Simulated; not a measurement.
CuO

The calculation's input:

```
crystal:
  lattice:
    - [3.833939426, 0.0, 5.0580666287]
    - [0.0, 3.423, 0.0]
    - [-5.534060574, 0.0, 5.0580666287]
  atoms:
    - { symbol: Cu, position: [0.125, 0.25, 0.875], spin: 1.0, spin_axis: [1.0, 0.0, 0.0] }
    - { symbol: Cu, position: [0.625, 0.25, 0.375], spin: 1.0, spin_axis: [-1.0, 0.0, 0.0] }
    - { symbol: Cu, position: [0.375, 0.75, 0.625], spin: 1.0, spin_axis: [-1.0, 0.0, 0.0] }
    - { symbol: Cu, position: [0.875, 0.75, 0.125], spin: 1.0, spin_axis: [1.0, 0.0, 0.0] }
    - { symbol: Cu, position: [0.375, 0.75, 0.125], spin: 1.0, spin_axis: [1.0, 0.0, 0.0] }
    - { symbol: Cu, position: [0.875, 0.75, 0.625], spin: 1.0, spin_axis: [-1.0, 0.0, 0.0] }
    - { symbol: Cu, position: [0.125, 0.25, 0.375], spin: 1.0, spin_axis: [-1.0, 0.0, 0.0] }
    - { symbol: Cu, position: [0.625, 0.25, 0.875], spin: 1.0, spin_axis: [1.0, 0.0, 0.0] }
    - { symbol: O, position: [0.125, 0.4184, 0.125] }
    - { symbol: O, position: [0.625, 0.4184, 0.625] }
    - { symbol: O, position: [0.375, 0.9184, 0.875] }
    - { symbol: O, position: [0.875, 0.9184, 0.375] }
    - { symbol: O, position: [0.375, 0.5816, 0.375] }
    - { symbol: O, position: [0.875, 0.5816, 0.875] }
    - { symbol: O, position: [0.125, 0.0816, 0.625] }
    - { symbol: O, position: [0.625, 0.0816, 0.125] }
scf:
  occupations: { method: fermi_dirac, width: 0.05 }
  convergence: { dr2_threshold: 1.0e-09 }
output:
  forces: true
  stress: true
  populations: true
  write_density: true
  write_potential: true
  elf: true
  volumetric_format: npy
hamiltonian:
  hubbard: { sites: [{ species: Cu, l: d, u_eff: 8.0 }] }
  xc: pbe
  pseudopotentials: { kind: paw_fr }
kpoints:
  mp_grid: { grid: [3, 6, 3] }
magnetization:
  noncollinear: true
  spin_orbit: true
```

Launched as:

```sh
dft run input.yaml --threads 8 --pin off --max-ram 28672MiB --backend cpu --events-out ev --progress --plain --runs-dir out
```

Space group C2/c; computed pressure about 9 GPa in this cell; Hubbard U of 8 eV on Cu d only.

Computed with DFT PBE+U, spin-orbit coupling, plane waves, PAW.

What can the converged valence pseudo-density and electron localisation function tell about the bonding?

Cu–O (1.96 Å): the density is about 0.63 e/Å³ at the midpoint; the ELF peaks at about 0.85 in the valence shell of O, 0.6 Å from its nucleus, and is about 0.20 at the midpoint; no localised pair shows between them.

Does the calculation give a band gap?

It is gapped, with a Kohn–Sham gap of 1.6 eV on the k-point mesh, an upper bound to the gap of this method.

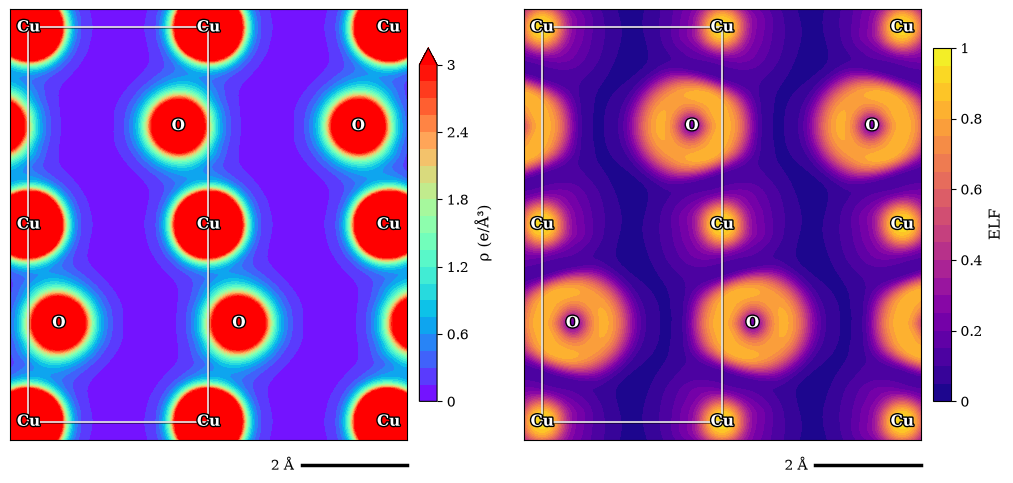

Computed valence pseudo-density and electron localisation function on the (100) plane of the calculation cell, in this order. 

In a PAW calculation such maps are meaningful between the atoms, not at the nuclei.

Cost: the PBE+U single point with spin-orbit coupling behind this (16 atoms in its input) took 10 min of wall time on 8 threads of Arm Neoverse V2, with a peak memory of 5.9 GiB. The host was shared with other jobs. The program was a development build.
